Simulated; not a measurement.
**Magnetic state of Fe from several starts**

Aim: find out whether Fe carries moments, and which collinear order costs least.

Main program and level: unnamed code; PBEsol; plane-wave spin-polarised DFT, collinear, default PAW files, self-consistent single point.

The database entry behind the starting cell differs from later determinations by our own check (about 0.2 % short), so it need not match the best structure at ambient conditions.

## 1. Set-up

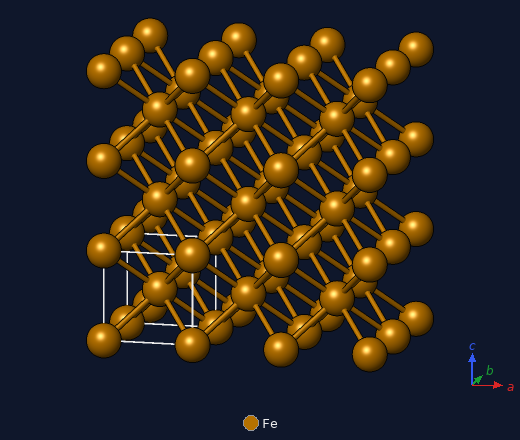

The cell as given, slightly off an axis (iron orange). 3×2×3 cells are drawn. This picture shows the conventional cell, with its axes. Some periodic images of atoms are drawn too.

Coordinates:

```cif
data_structure
_symmetry_space_group_name_H-M 'P 1'
_symmetry_Int_Tables_number 1
_cell_length_a 2.4772
_cell_length_b 2.4772
_cell_length_c 2.4772
_cell_angle_alpha 109.471
_cell_angle_beta 109.471
_cell_angle_gamma 109.471
_cell_volume 11.70
loop_
_atom_site_label
_atom_site_type_symbol
_atom_site_fract_x
_atom_site_fract_y
_atom_site_fract_z
_atom_site_occupancy
Fe1 Fe 0.00000 0.00000 0.00000 1
```

## 2. Start 1: ferro +

A self-consistent run from these starting moments shows which magnetic state they lead to.

All moments start parallel, the simplest order.

The input, input.yaml:

```yaml
crystal:
  lattice:
    - [-1.43024, 1.43024, 1.43024]
    - [1.43024, -1.43024, 1.43024]
    - [1.43024, 1.43024, -1.43024]
  atoms:
    - { symbol: Fe, position: [0.0, 0.0, 0.0], spin: 2.8 }
magnetization:
  spin_polarized: true
kpoints:
  mp_grid: { grid: [22, 22, 22] }
hamiltonian:
  xc: pbesol
scf:
  occupations: { method: fermi_dirac, width: 0.1 }
  lower_state_search: "off"
checkpoint:
  write: ground.run
  compress: false
  write_wavefunctions: false
  write_every: 100000
```

Launch:

```sh
dft run input.yaml --threads 4 --pin off --max-ram 8192MiB --backend cpu --events-out ev --progress --plain --runs-dir out
```

Numbers of over 12 decimals in the logs are rounded to 6 here.

The log of the run:

```text
Engine: dft, aarch64-unknown-linux-gnu
Pseudopotentials: kind: paw
Pseudopotential: Fe, paw, valence charge 16, recommended cutoff 420 eV (normal), Fe.paw
Functional definition: PBEsol
  exchange = pbesol_x
  correlation = pbesol_c
Crystal: 1 atoms, lattice volume = 11.703 Å³
Basis set: ecut = 420 eV, 225 PW (Γ)
Bands: 14, of which v1, the nominal top of the filled ones, is band 8 counted from 1 (7 counted from 0)
Symmetry: 48 space group operations
Space group: Im-3m (ITA 229), of the structure as read, at distance tolerance 2.3e-5 Å
Magnetic group: BNS 229.140 (UNI 1642), of the structure as read, at distance tolerance 2.3e-5 Å
k-points: 328 of 10648
Non-local potential: Fe, projectors of the file, l = 0: 3, l = 1: 2, l = 2: 3, l = 3: 1
PAW form: soft (Blöchl's): semilocal exchange-correlation on the pseudo side does not see the compensation charge
PAW frozen core: Fe, regenerated for the run's functional, and the local potential with it (the file was generated under x = pbe(κ = 0.804, μ = 0.219515), c = pbe(β = 0.066725))
PAW one-centre angular grid: Fe, 590 points (default); XC on 64 Gauss nodes
Initial density: superposition of atomic densities (chi_scale 0.1, normalization cell)
Starting moments: Σ|m| = 2.8 μB on 1 of 1 site
Initial wavefunctions: pseudopotential atomic-orbital guess
Functional: x = pbesol(κ = 0.804, μ = 0.123457), c = pbesol(β = 0.046)
iter 1 solved again at ethr=2.96e-3 eV; its pass at ethr=3.10e-3 eV (dr2=4.74e-1 eV) is discarded
SCF iter   1: F=—  HF=-4448.734486 eV  |F-HF|=—  |Δ(HF+E_count)|=         —  Δρ=6.62e-2 (↑6.62e-2 ↓3.71e-2)  dr2=4.75e-1  dr2_m=1.30e-1  M=2.320 μB ∫|m|=2.341 μB  β_m=0.30  ethr=2.96e-3  ⟨swp⟩=1.0  Hψ=57533  notcnv=0
preconditioner: auto → none  [metal: Δε(μ)=0.008 eV  Ē_g=14.560 eV  σ=0.100 eV  W_gap=0.02  n_scr=0 (ndim 8)  ℏωp=30.7 eV  f_vac=0.000  D(μ)=1.03/eV (n_scr^D=12)]
SCF iter   2: F=—  HF=-4448.734203 eV  |F-HF|=—  |Δ(HF+E_count)|=   2.83e-4  Δρ=2.29e-2 (↑1.50e-2 ↓2.29e-2)  dr2=6.81e-3  dr2_m=3.55e-2  M=2.368 μB ∫|m|=2.400 μB  β_m=0.30  ethr=2.96e-3  ⟨swp⟩=2.5  Hψ=15148  notcnv=0
SCF iter   3: F=—  HF=-4448.767970 eV  |F-HF|=—  |Δ(HF+E_count)|=   3.38e-2  Δρ=1.75e-2 (↑1.75e-2 ↓1.74e-2)  dr2=8.52e-3  dr2_m=2.79e-2  M=2.322 μB ∫|m|=2.369 μB  β_m=0.30  ethr=4.26e-5  ⟨swp⟩=2.2  Hψ=21185  notcnv=0  defer=137
SCF iter   4: F=—  HF=-4448.787021 eV  |F-HF|=—  |Δ(HF+E_count)|=   1.91e-2  Δρ=1.30e-2 (↑1.16e-2 ↓1.30e-2)  dr2=2.80e-3  dr2_m=1.52e-2  M=2.309 μB ∫|m|=2.368 μB  β_m=0.30  ethr=4.26e-5  ⟨swp⟩=2.0  Hψ=15384  notcnv=0  defer=138
SCF iter   5: F=—  HF=-4448.801002 eV  |F-HF|=—  |Δ(HF+E_count)|=   1.40e-2  Δρ=9.98e-3 (↑9.56e-3 ↓9.98e-3)  dr2=8.95e-5  dr2_m=1.02e-2  M=2.288 μB ∫|m|=2.357 μB  β_m=0.30  ethr=1.75e-5  ⟨swp⟩=1.4  Hψ=9461  notcnv=0  defer=138
SCF iter   6: F=—  HF=-4448.809457 eV  |F-HF|=—  |Δ(HF+E_count)|=   8.45e-3  Δρ=7.95e-3 (↑7.50e-3 ↓7.95e-3)  dr2=1.02e-4  dr2_m=6.36e-3  M=2.275 μB ∫|m|=2.352 μB  β_m=0.30  ethr=5.60e-7  ⟨swp⟩=2.0  Hψ=14336  notcnv=0  defer=138
SCF iter   7: F=—  HF=-4448.814233 eV  |F-HF|=—  |Δ(HF+E_count)|=   4.78e-3  Δρ=6.25e-3 (↑6.25e-3 ↓6.23e-3)  dr2=7.53e-6  dr2_m=4.18e-3  M=2.263 μB ∫|m|=2.347 μB  β_m=0.30  ethr=5.60e-7  ⟨swp⟩=2.0  Hψ=13817  notcnv=0  defer=138
Mixer restart at iter 7: flushing history
spin-set hold released at iteration 7 (site moments contracting): the magnetisation degrees of freedom join the quasi-Newton model from the next iteration; the mixer history was flushed
SCF iter   8: F=—  HF=-4448.817045 eV  |F-HF|=—  |Δ(HF+E_count)|=   2.81e-3  Δρ=5.03e-3 (↑4.94e-3 ↓5.03e-3)  dr2=4.33e-6  dr2_m=2.66e-3  M=2.254 μB ∫|m|=2.343 μB  β_m=0.64  ethr=4.70e-8  ⟨swp⟩=2.0  Hψ=14506  notcnv=0  defer=139
SCF iter   9: F=—  HF=-4448.821089 eV  |F-HF|=—  |Δ(HF+E_count)|=   4.04e-3  Δρ=1.33e-3 (↑1.33e-3 ↓6.43e-4)  dr2=5.42e-5  dr2_m=9.68e-5  M=2.223 μB ∫|m|=2.327 μB  β_m=0.82  ethr=2.70e-8  ⟨swp⟩=3.5  Hψ=19724  notcnv=0  defer=139
SCF iter  10: F=—  HF=-4448.821238 eV  |F-HF|=—  |Δ(HF+E_count)|=   1.48e-4  Δρ=1.40e-3 (↑1.40e-3 ↓1.23e-3)  dr2=5.10e-4  dr2_m=2.20e-6  M=2.222 μB ∫|m|=2.326 μB  β_m=0.61  ethr=2.70e-8  ⟨swp⟩=3.0  Hψ=17846  notcnv=0  defer=139  recentre
SCF iter  11: F=—  HF=-4448.821122 eV  |F-HF|=—  |Δ(HF+E_count)|=   1.16e-4  Δρ=3.62e-4 (↑3.62e-4 ↓1.40e-4)  dr2=4.17e-6  dr2_m=6.48e-6  M=2.218 μB ∫|m|=2.322 μB  β_m=0.81  ethr=2.70e-8  ⟨swp⟩=2.6  Hψ=16350  notcnv=0  defer=141
SCF iter  12: F=—  HF=-4448.821125 eV  |F-HF|=—  |Δ(HF+E_count)|=   2.56e-6  Δρ=7.56e-5 (↑7.56e-5 ↓7.09e-5)  dr2=3.40e-8  dr2_m=5.54e-7  M=2.218 μB ∫|m|=2.321 μB  β_m=0.90  ethr=6.25e-10  ⟨swp⟩=2.0  Hψ=25771  notcnv=0
SCF iter  13: F=-4448.821125 eV  HF=-4448.821125 eV  |F-HF|=5.16e-9  |Δ(HF+E_count)|=   8.34e-7  Δρ=6.61e-6 (↑4.04e-6 ↓6.61e-6)  dr2=6.02e-9  dr2_m=9.97e-10  M=2.218 μB ∫|m|=2.321 μB  ethr=2.12e-10  ⟨swp⟩=3.0  Hψ=19055  notcnv=0
SCF 1 converged in 13 iterations: F = -4448.821125 eV  dr2 = 6.02e-9
  greatest PAW one-centre occupation: 1.002 electrons in one spin orbital (limit 2), on the Fe atom at site 0 (counted from 0), in its partial waves of l = 1
SCF converged after 13 iterations
Magnetization: 2.2177 μB (9.1088 up, 6.8912 down)
Absolute magnetization: 2.3211 μB (∫|ρ↑−ρ↓|, with the PAW one-centre terms)
Spin contamination: 0.0352 ħ² per cell (⟨S²⟩ above its minimum at these occupations)
Per-site moments (μB) at R_I (Å): [(2.257693, 1.021865)]
Free energy (F): -4448.821125 eV
Harris-Foulkes:  -4448.821125 eV  (|F-HF|=5.16e-9)
Internal energy: -4448.788770 eV  (E = F + TS)
E sigma→0 (E₀):  -4448.804948 eV
Entropy (-TS):   -0.032355 eV (-32.355 meV/atom)
Fermi energy:    17.711206 eV
--- Per-component energies (eV) ---
  E_band       = -222.495276
  E_kinetic    = 349.669088
  E_local      = -2100.265001  (includes V_loc(G=0)·N_el)
  E_nonlocal   = 220.065078
  E_hartree    = 878.216096
  E_xc         = -116.755402
  E_vxc        = -150.945668  (∫ρ·V_xc dr)
  E_paw        = -1334.952969  (= ΣΔE_a)
  E_vpaw       = -297.456372  (= ΣTr[D̂ρ^β])
  E_aug_tail   = 0.000725  (compensation charges beyond the density's cutoff)
  E_ewald      = -2344.945586
  E_core_change = 0.179202  (= ΣΔE_core)
  E_smearing   = -0.032355  (= −TS)
  E_closure    = 0.000000  (closes the sum)
  Σ components = -4448.821125   (vs F -4448.821125, Δ=0.00e0)
```

Run time: 2.8 s. Hardware: 4 threads of Arm Neoverse V1, shared host; peak memory 0.33 GiB.

Site moment by atom:

```tsv
atom	site moment (μB)
Fe1	2.26
```

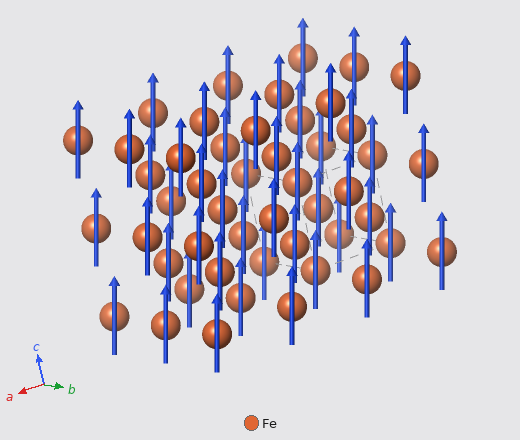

Site moment as arrows, the longest 2.26 μB. Up and down stand for the sign. Arrows give size and sign along the axis of quantisation, drawn up and down the page. 3×2×2 conventional cells are drawn. Some periodic images of atoms are drawn too.

The run ends ferromagnetic, with moments up to 2.26 μB.

## 3. Order 2, typed as antiferro q=(1/2,1/2,1/2) +−

Wavevectors q are in fractions of the reciprocal vectors of the first cell as typed.

Opposed moments come next; the k mesh has the same density, so that energies compare.

This order needs a doubled cell of 2 atoms.

input.yaml, the sections that differ from step 2:

```yaml
crystal:
  lattice:
    - [-2.86048, 2.86048, 2.86048]
    - [0.0, 0.0, 2.86048]
    - [0.0, 2.86048, 0.0]
  atoms:
    - { symbol: Fe, position: [0.0, 0.0, 0.0], spin: 2.8 }
    - { symbol: Fe, position: [0.5, 0.0, 0.0], spin: -2.8 }
kpoints:
  mp_grid: { grid: [11, 22, 22] }
# magnetization, hamiltonian, scf, checkpoint: as in step 2
```

The log of the run:

```text
[...]
Crystal: 2 atoms, lattice volume = 23.405 Å³
Basis set: ecut = 420 eV, 461 PW (Γ)
Bands: 23, of which v1, the nominal top of the filled ones, is band 16 counted from 1 (15 counted from 0)
[... 1 set-up line as in the run before ...]
[...]
k-points: 182 of 5324
[...]
Starting moments: Σ|m| = 5.6 μB on 2 of 2 sites
Starting magnetic order: antiferromagnet; a translation exchanges its spin sublattices: spin-degenerate at every k-point
[...]
SCF iter   1: F=—  HF=-8896.781864 eV  |F-HF|=—  |Δ(HF+E_count)|=         —  Δρ=6.71e-2 (↑6.71e-2 ↓6.71e-2)  dr2=1.14e0  dr2_m=5.50e-1  M=0.000 μB ∫|m|=4.455 μB  β_m=0.30  ethr=3.10e-3  ⟨swp⟩=4.2  Hψ=15277  notcnv=0
[...]
SCF iter  20: F=-8896.801238 eV  HF=-8896.801238 eV  |F-HF|=2.74e-9  |Δ(HF+E_count)|=   3.31e-7  Δρ=8.40e-6 (↑8.40e-6 ↓8.40e-6)  dr2=1.82e-9  dr2_m=1.45e-8  M=0.000 μB ∫|m|=3.353 μB  ethr=3.13e-10  ⟨swp⟩=1.0  Hψ=12747  notcnv=0
SCF 1 converged in 20 iterations: F = -8896.801238 eV  dr2 = 1.82e-9
[...]
SCF converged after 20 iterations
Magnetization: 0.0000 μB (16.0000 up, 16.0000 down)
Absolute magnetization: 3.3526 μB (∫|ρ↑−ρ↓|, with the PAW one-centre terms)
[...]
Per-site moments (μB) at R_I (Å): [(1.615171, 1.021865), (-1.615171, 1.021865)]
Free energy (F): -8896.801238 eV
[...]
Internal energy: -8896.620470 eV  (E = F + TS)
E sigma→0 (E₀):  -8896.710854 eV
Entropy (-TS):   -0.180768 eV (-90.384 meV/atom)
Fermi energy:    17.971682 eV
[...]
```

Run time: 3.3 s. Hardware: 4 threads; peak memory 0.39 GiB; 12 s of CPU time.

Site moment by atom:

```tsv
atom	site moment (μB)
Fe1	1.62
Fe2	-1.62
```

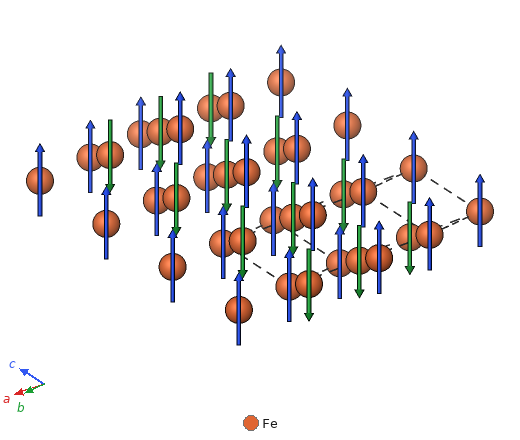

Site moment as arrows, the longest 1.62 μB. Up and down stand for the sign. Arrows give size and sign along the axis of quantisation, drawn up and down the page. The two directions have two colours. 1×2×3 cells are drawn. Some periodic images of atoms are drawn too.

The run ends antiferromagnetic, with moments up to 1.62 μB, 421 meV an atom above the first run in free energy.

## 4. Start 3: antiferro q=(0,0,1/2) +−

A self-consistent run from these starting moments shows which magnetic state they lead to.

The cell is doubled to 2 atoms to hold this order.

This run holds the same structure in another cell (a 4.954 → 2.477 Å, b 2.860 → 2.477 Å, c 2.860 → 4.954 Å, α 90.0 → 109.5°, β 54.7 → 109.5°, γ 54.7 → 109.5°).

input.yaml, the sections that differ from step 3:

```yaml
crystal:
  lattice:
    - [-1.43024, 1.43024, 1.43024]
    - [1.43024, -1.43024, 1.43024]
    - [2.86048, 2.86048, -2.86048]
  atoms:
    - { symbol: Fe, position: [0.0, 0.0, 0.0], spin: 2.8 }
    - { symbol: Fe, position: [0.0, 0.0, 0.5], spin: -2.8 }
kpoints:
  mp_grid: { grid: [22, 22, 11] }
# magnetization, hamiltonian, scf, checkpoint: as in step 3
```

The log of the run:

```text
[...]
Crystal: 2 atoms, lattice volume = 23.405 Å³
Basis set: ecut = 420 eV, 459 PW (Γ)
Bands: 23, of which v1, the nominal top of the filled ones, is band 16 counted from 1 (15 counted from 0)
Symmetry: 8 space group operations
[...]
k-points: 798 of 5324
[...]
Starting moments: Σ|m| = 5.6 μB on 2 of 2 sites
[...]
SCF converged after 17 iterations
Magnetization: 0.0000 μB (16.0000 up, 16.0000 down)
Absolute magnetization: 4.1497 μB (∫|ρ↑−ρ↓|, with the PAW one-centre terms)
[...]
Per-site moments (μB) at R_I (Å): [(2.009182, 1.021865), (-2.009182, 1.021865)]
Free energy (F): -8897.230679 eV
[...]
Internal energy: -8897.125527 eV  (E = F + TS)
E sigma→0 (E₀):  -8897.178103 eV
Entropy (-TS):   -0.105152 eV (-52.576 meV/atom)
Fermi energy:    18.003462 eV
[...]
```

Elapsed: 10 s, on 4 threads; peak memory 0.74 GiB; 40 s of CPU time.

Site moment by atom:

```tsv
atom	site moment (μB)
Fe1	2.01
Fe2	-2.01
```

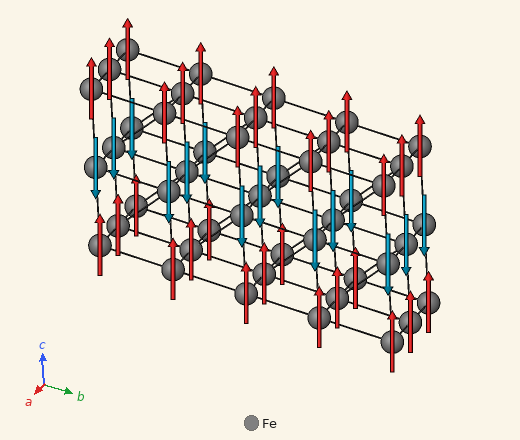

Site moment as arrows, the longest 2.01 μB. Up and down stand for the sign. Arrows give size and sign along the axis of quantisation, drawn up and down the page. The two directions have two colours. 2×4×1 cells are drawn. Some periodic images of atoms are drawn too.

The run ends antiferromagnetic, with moments up to 2.01 μB, 206 meV an atom above the first run in free energy.

## 5. Ranking

Lowest of the starts tried; no proof of the ground state. Ranking, by row:

```tsv
typed order	final state	order kept	energy over the lowest (meV an atom)	energy (meV a magnetic atom)	largest moment (μB)	net moment (μB a cell)	atoms
ferro +	ferromagnetic	yes	0	0	2.258	2.218	1
antiferro q=(0,0,1/2) +-	antiferromagnetic	yes	205.8	205.8	2.009	0	2
antiferro q=(1/2,1/2,1/2) +-	antiferromagnetic	yes	420.5	420.5	1.615	0	2
```

## 6. Against a Heisenberg model

Couplings from a run on the lowest state (constrained moments), the nearest shells, then any above a tenth of the largest J:

```tsv
pair	distance (Å)	mean J (meV)	range within the shell (meV)
Fe–Fe	2.48	11.2	0
Fe–Fe	2.86	11.1	0
Fe–Fe	4.05	-0.0765	0
Fe–Fe	4.74	-1.99	0
Fe–Fe	4.95	0.546	0
Fe–Fe	5.72	0.164	0
Fe–Fe	6.23	-0.0451	0
Fe–Fe	6.40	0.106	0
Fe–Fe	7.43	0.701	1.6
```

With E = −Σ J e·e over ordered pairs, summed pair by pair out to 10.21 Å, the orders cost (meV a magnetic atom):

```tsv
typed order	self-consistent	from the couplings
ferro +	0.0	0.0
antiferro q=(0,0,1/2) +-	205.8	150.1
antiferro q=(1/2,1/2,1/2) +-	420.5	138.0
```

## 7. What came out

- lowest state found: ferromagnetic (typed ferro +)
- largest site moment in that state: 2.26 μB
- net moment a cell in that state: 2.22 μB
- next state: antiferromagnetic, 206 meV a magnetic atom higher

Of the runs that finished, the ferromagnetic state from the start «ferro +» lies lowest, with moments up to 2.26 μB, 206 meV a magnetic atom below the next, an antiferromagnetic state. The couplings rank the orders otherwise than the self-consistent runs; why was not tested.

**Limits.** Only free energies at a smearing of 0.1 eV are compared; with states at the Fermi level the differences shift at zero width. Only 3 distinct collinear end states were compared; further patterns, canted and longer-period orders are not in the ranking. The cell is a database entry; whether it is the phase that this substance takes at low temperature was not checked, so the results belong to this structure alone. The program's own search for lower states was off in the run that this rests on.

[Logs and program files are shortened in this print: banners, set-up blocks, solver, clock and traceback lines can be left out without a mark of their own.]

[Logs are printed without paths, hosts, clocks, repeated set-up lines and the standing remarks that a program may print on its own settings, such as how far it seeks lower states.]

[Hosts, paths, dates, database ids (printed as entryN), source tags and the programs' standing remarks are cut or masked in the printed files.]

[Where a cell is said to come from a database of computed structures, the database is the Materials Project.]
